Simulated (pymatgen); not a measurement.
# Which form of SeO₂F₂?

SeO₂F₂ is shown here in two structures: tetragonal P4₁2₁2 with a = 5.464 Å and c = 10.936 Å, and monoclinic P2₁/c with a = 5.985 Å, b = 15.889 Å, c = 8.286 Å and β = 104.8°; both cells were computed by DFT. Both patterns are computed, not measured: kinematic X-ray intensities for Cu Kα radiation (1.5418 Å) from 0° to 30°, with B factors of 0.2 to 0.5 Å² and neutral spherical atoms. Lines under 2 % of the strongest are left out.

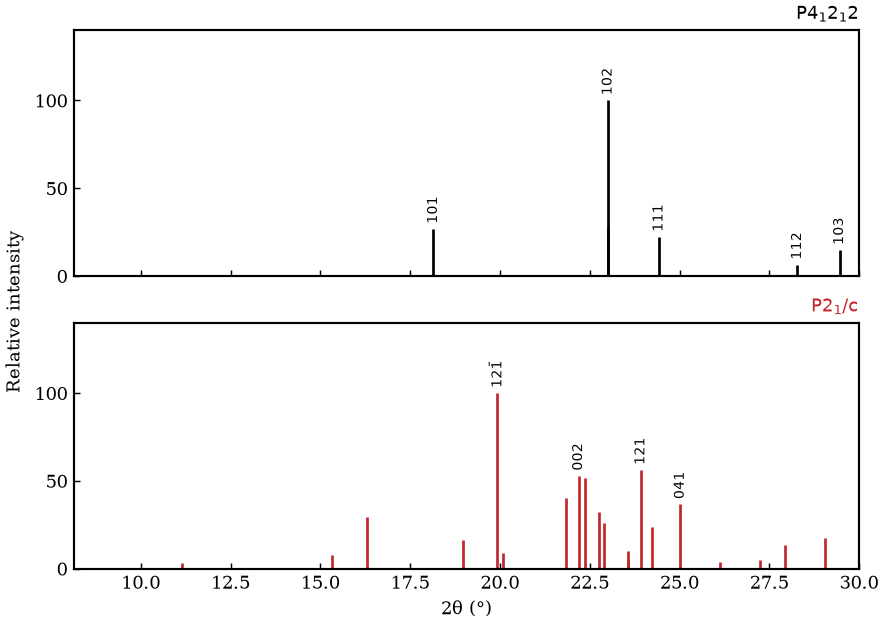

A line at 19.91° (100 %) points to P2₁/c: P4₁2₁2 has none within 0.6° of it. The P4₁2₁2 form takes 16.3 Å³ an atom, the P2₁/c form 19.0 Å³. The simulation doesn't tell which of the two is stable.

Wall times of the underlying runs (pymatgen, X-ray powder pattern, SeO2F2): 2 runs, 1.4 to 2 s each, on 1 thread of Arm Neoverse V1, shared host.
